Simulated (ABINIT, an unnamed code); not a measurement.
# A GW chain in ABINIT: SrCd2P2 (P-3m1), part 3 of 3

Aim: the G0W0 gap of SrCd2P2 (P-3m1) on LDA, step by step.

ABINIT 10.8.3; LDA and many-body steps on it, plane waves. Known limits of the many-body steps: not at the basis limit; screening runs away on this mesh; no spin-orbit coupling; coarse k mesh.

So far. Step 4 (Empty states on the mesh, 3×3×2 mesh, 333 bands): On this mesh the gap is 0.509 eV. Step 5 (Screening, 3×3×2 mesh, 303 bands, screening to 217.7 eV): Local fields lower ε∞ by 7 %. The value itself is an artefact of the mesh, where one narrow direct gap carries too much weight.

## Step 6: Self-energy, 3×3×2 mesh, 303 bands, screening to 217.7 eV

The self-energy is evaluated for the states that the input lists, and the levels follow from it, in one-shot runs by the linearised quasiparticle equation.

This step: G0W0 on LDA, plane waves, norm-conserving pseudopotentials.

File run.abi:

```
acell 3*1.0 Angstrom
rprim 
  4.359522220972 0.000000000007 0.000000000000
  -2.179761110492 3.775456991721 0.000000000000
  0.000000000000 0.000000000000 7.311534070000
ntypat 3
znucl 38 48 15
natom 5
typat 1 2 2 3 3
xred 
  0.000000000000 0.000000000000 0.000000000000
  0.333333333333 0.666666666667 0.634871280000
  0.666666666667 0.333333333333 0.365128720000
  0.666666666667 0.333333333333 0.745674790000
  0.333333333333 0.666666666667 0.254325210000
pp_dirpath "pseudos"
pseudos "Sr.upf, Cd.upf, P.upf"
ecut 47
ngkpt 3 3 2
nshiftk 1
shiftk 0 0 0
kptopt 1
chksymbreak 0
istwfk *1
occopt 1
irdwfk 1
optdriver 4
nband 303
gwcalctyp 0
ecutsigx 47
symsigma 1
nkptgw 1
kptgw 
  0.0000000000 0.0000000000 0.0000000000
bdgw 
  29 32
ecuteps 8
irdscr 1
ppmodel 1
indata_prefix "in"
outdata_prefix "out"
tmpdata_prefix "tmp"
```

Command:

```bash
OMP_NUM_THREADS=1 mpirun -n 8 abinit run.abi > log
```

Numbers of over 12 decimals in the logs are rounded to 6 here.

Output:

```text
.Version 10.8.3 of ABINIT. v10.8.2 released Aug 2026.

 Symmetries : space group P-3 m 1 (#164); Bravais hP (primitive hexag.)
[... echo of the input left out ...]
== DATASET  1 ==================================================================
-   mpi_nproc: 8, omp_nthreads: 1 (-1 if OMP is not activated)

--- !DatasetInfo
iteration_state: {dtset: 1, }
dimensions: {natom: 5, nkpt: 6, mband: 303, nsppol: 1, nspinor: 1, nspden: 1, mpw: 12546, }
cutoff_energies: {ecut:  47.0, pawecutdg:  -1.0, }
electrons: {nelect:   6.00000000E+01, charge:   0.00000000E+00, occopt:   1.00000000E+00, tsmear:   1.00000000E-02, }

 SIGMA: Calculation of the GW corrections

 Based on a program developped by R.W. Godby, V. Olevano, G. Onida, and L. Reining.
 Incorporated in ABINIT by V. Olevano, G.-M. Rignanese, and M. Torrent.
.Using double precision arithmetic ; gwpc =  8

[... cell and pseudopotentials left out ...]
--------------------------------------------------------------------------------

 ==== K-mesh for the wavefunctions ====
 Number of points in the irreducible wedge :     6
[... list of points left out ...]
 Together with 12 symmetry operations and time-reversal symmetry
 yields    18 points in the full Brillouin Zone.

 ==== Q-mesh for screening function ====
 Number of points in the irreducible wedge :     6
[... list of points left out ...]
 Together with 12 symmetry operations and time-reversal symmetry
 yields    18 points in the full Brillouin Zone.

 vcoul_init : cutoff-mode = AUXILIARY_FUNCTION
 q-points for optical limit:   1
     1)      0.000010    0.000020    0.000030
 setmesh: FFT mesh size selected  =    45x   45x   90
          total number of points  =       182250

 Number of electrons calculated from density =   60.0000; Expected =   60.0000
 average of density, n =  0.073882
 r_s =    1.4784
 omega_plasma =   26.2195 [eV]

 === KS Band Gaps ===
  >>>> For spin  1
   Minimum direct gap =   0.5089 [eV], located at k-point      :   0.0000  0.0000  0.0000
   Fundamental gap    =   0.5089 [eV], Top of valence bands at :   0.0000  0.0000  0.0000
                                       Bottom of conduction at :   0.0000  0.0000  0.0000
 SIGMA fundamental parameters:
 PLASMON POLE MODEL  1
 number of plane-waves for SigmaX                12505
 number of plane-waves for SigmaC and W            881
 number of plane-waves for wavefunctions         12505
 number of bands                                   303
 number of independent spin polarizations            1
 number of spinorial components                      1
 number of k-points in IBZ                           6
 number of q-points in IBZ                           6
 number of symmetry operations                      12
 number of k-points in BZ                           18
 number of q-points in BZ                           18
 number of frequencies for dSigma/dE                 9
 frequency step for dSigma/dE [eV]                0.25
 number of omega for Sigma on real axis              0
 max omega for Sigma on real axis  [eV]           0.00
 zcut for avoiding poles [eV]                     0.10

 EPSILON^-1 parameters (SCR file):
 dimension of the eps^-1 matrix on file            881
 dimension of the eps^-1 matrix used               881
 number of plane-waves for wavefunctions         12505
 number of bands                                   303
 number of q-points in IBZ                           6
 number of frequencies                               2
 number of real frequencies                          1
 number of imag frequencies                          1

 matrix elements of self-energy operator (all in [eV])

 Perturbative Calculation

--- !SelfEnergy_ee
iteration_state: {dtset: 1, }
kpoint     : [   0.000,    0.000,    0.000, ]
spin       : 1
KS_gap     :    0.509
QP_gap     :    1.218
Delta_QP_KS:    0.709
data: !SigmaeeData |
     Band     E0 <VxcDFT>   SigX SigC(E0)      Z dSigC/dE  Sig(E)    E-E0       E
       29   6.796 -13.067 -14.871   1.187   0.777  -0.287 -13.546  -0.479   6.317
       30   6.796 -13.067 -14.871   1.187   0.777  -0.287 -13.546  -0.479   6.317
       31   7.305 -10.816  -6.518  -4.009   0.793  -0.260 -10.586   0.229   7.534
       32   7.520 -12.469  -8.044  -3.835   0.793  -0.262 -12.001   0.468   7.988

== END DATASET(S) ==============================================================
================================================================================

 -outvars: echo values of variables after computation  --------
           etotal      0.0000000000E+00
            nband         303
             nkpt           6
          spgroup         164
 [... the other variables as echoed above ...]

 Calculation completed.
```

Hardware: 8 MPI ranks of Intel Xeon at 2.60GHz (Ice Lake), shared host.

Numbers from this step:

```yaml
g0w0_gap_on_the_points_computed: 1.217 eV
starting_gap_on_the_mesh: 0.5089 eV
k_of_the_valence_top: 0, 0, 0
k_of_the_conduction_bottom: 0, 0, 0
z_at_the_valence_top: 0.777
z_at_the_conduction_bottom: 0.793
least_direct_g0w0_gap_on_the_computed_points: 1.217 eV
```

The gap on the mesh goes from 0.51 eV to 1.22 eV, a correction of +0.71 eV.

Limits: finite bands, cutoff and mesh; no spin-orbit coupling; coarse k mesh. v1 is the top filled band, c1 the lowest empty one. The levels before and after the correction (eV, zero at the valence-band top of each column):

```
           conduction bottom  valence top
Kohn-Sham               0.51         0.00
     G0W0               1.22         0.00
```

```
             level  energy (eV)
Kohn-Sham  Γ v2-v1        0.000
Kohn-Sham     Γ c1        0.509
Kohn-Sham     Γ c2        0.724
     G0W0  Γ v2-v1        0.000
     G0W0     Γ c1        1.217
     G0W0     Γ c2        1.671
```

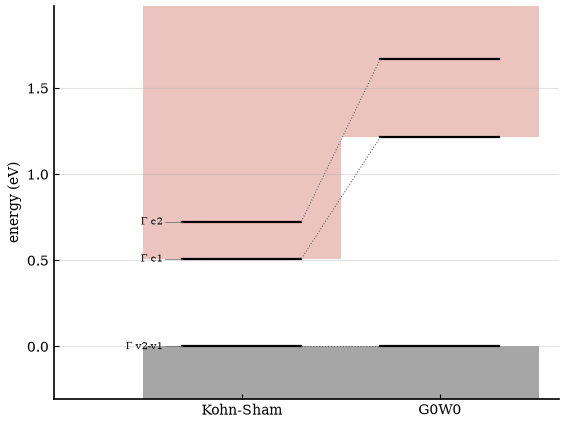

Levels before and after the correction. Shaded: valence and conduction bands.

## Step 8: What came out

| Property | Result |
| --- | --- |
| LDA gap | 0.51 eV, direct |
| G0W0 gap on the mesh | 1.22 eV |
| GW settings | 3×3×2 mesh, 303 bands, screening to 217.7 eV, Godby-Needs plasmon pole |
| known limits | not at the basis limit; screening runs away on this mesh; no spin-orbit coupling; coarse k mesh |

In words: G0W0 moves the gap on the mesh from 0.51 eV to 1.22 eV (+0.71 eV), with Z of 0.78 and 0.79 at the edges. Local fields lower the RPA ε∞ on this mesh from 104.16 to 96.40; a Γ-centred mesh this coarse tends to raise both, most where the direct gap is narrow, while a short band sum lowers them. Only 1 of the mesh's irreducible points was corrected, so a valley elsewhere could overtake. The dearest step here is «empty states on the mesh». Bands and cutoff are finite, so the gap is not at the basis limit. The miss can reach some tenths of an eV and take either sign; the mesh is an error of its own. In the G0W0 run levels were corrected at 1 k point alone, so a gap called «on the mesh» is the least over those, and an edge elsewhere would be missed. The 3×3×2 mesh is coarse for this cell, which bears on the long-range parts of exchange and screening. On this mesh the RPA ε∞ passes 90, more than nearly any semiconductor shows; a coarse mesh does this where one point with a narrow direct gap carries much weight. The screening is then too strong, and the G0W0 gap should not be taken as the material's. The many-body steps are scalar-relativistic: spin-orbit coupling is not in them.

[Paths, hosts, dates, memory and timing lines, banners, echoed tables and standing remarks are left out of the program output.]

[Logs are printed without paths, hosts, clocks, repeated set-up lines and the standing remarks that a program may print on its own settings, such as how far it seeks lower states.]

[Runs of the session that timed out or met a known fault of the program may be left out.]

[Hosts, paths, dates, database ids (printed as entryN), source tags and the programs' standing remarks are cut or masked in the printed files.]

[G0W0 gaps are taken among the corrected bands and points alone; a level outside them can change the order at an edge.]

[Where the unnamed code stands beside ABINIT at settings called matched, ABINIT's density can come from a denser mesh and the files from another edition; pairs whose starting gaps differed by over 0.03 eV were left out, so agreement reads better than it is.]
